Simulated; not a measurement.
# HfRu: substituted relatives, part 3 of 3

The structure type of HfRu is kept and its elements are changed: Ru → Os; Hf → Ti, Ru → Fe. Wanted are volume, gap and formation energy of each.

DFT PBEsol, scalar-relativistic, plane waves, PAW.

### Step 9. The crystals compared

Lengths are those of the vectors of the cell that was run:

| swap | formula | volume (Å³/atom) | a (Å) | b (Å) | c (Å) | gap (eV) | space group | ΔH_f (eV/atom) |
| --- | --- | --- | --- | --- | --- | --- | --- | --- |
| none | HfRu | 16.52 | 3.209 | 3.209 | 3.209 | metal | Pm-3m (221) | -0.758 |
| Ru → Os | HfOs | 16.76 | 3.224 | 3.224 | 3.224 | metal | Pm-3m (221) | -0.648 |
| Hf → Ti, Ru → Fe | TiFe | 12.41 | 2.917 | 2.917 | 2.917 | metal | Pm-3m (221) | -0.476 |

Lengths are those of the computed cell. Formation energies count from the elements' standard states in the same functional (gases as molecules), at zero temperature and without zero-point motion.

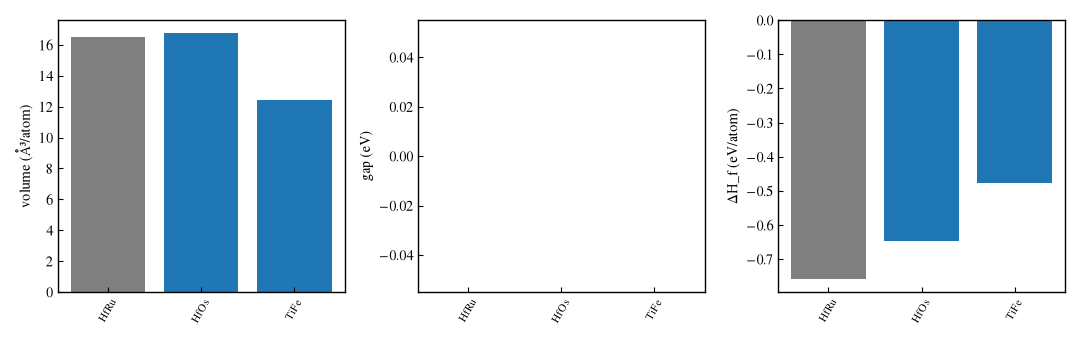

Volume, gap and formation energy of each crystal; the start is grey.

### Step 10. Summary of results

What follows sums up all 3 parts.

| quantity | value |
| --- | --- |
| Ru → Os (HfOs) | 16.76 Å³/atom, gap none (metal), ΔH_f -0.65 eV/atom |
| Hf → Ti, Ru → Fe (TiFe) | 12.41 Å³/atom, gap none (metal), ΔH_f -0.48 eV/atom |

**Reading.** Per atom and against the relaxed parent, HfOs is the largest of the new crystals (+1.5 %) and TiFe the smallest (-24.9 %). All of them are metals at this level. HfRu has the lowest formation energy in this structure (-0.76 eV/atom). A negative value alone does not show stability: other structures and competing compounds were not computed. Some runs ended without the moments they were started with. Spin-orbit coupling is left out for Hf, Os.

Wall-clock times with 2 atoms in the input: PBEsol single point (2 runs), 1.6 to 4.1 s each; PBEsol cell relaxation (4 runs), 11 to 35 s each. They ran on one thread of Arm Neoverse V1 or Arm Neoverse V2. Launch command of the longest: `dft run input.yaml --threads 1 --pin off --max-ram 2560MiB --backend cpu --events-out ev --progress --plain --runs-dir out`. This isn't a like-for-like benchmark. The hosts were shared, and the program was a development build.
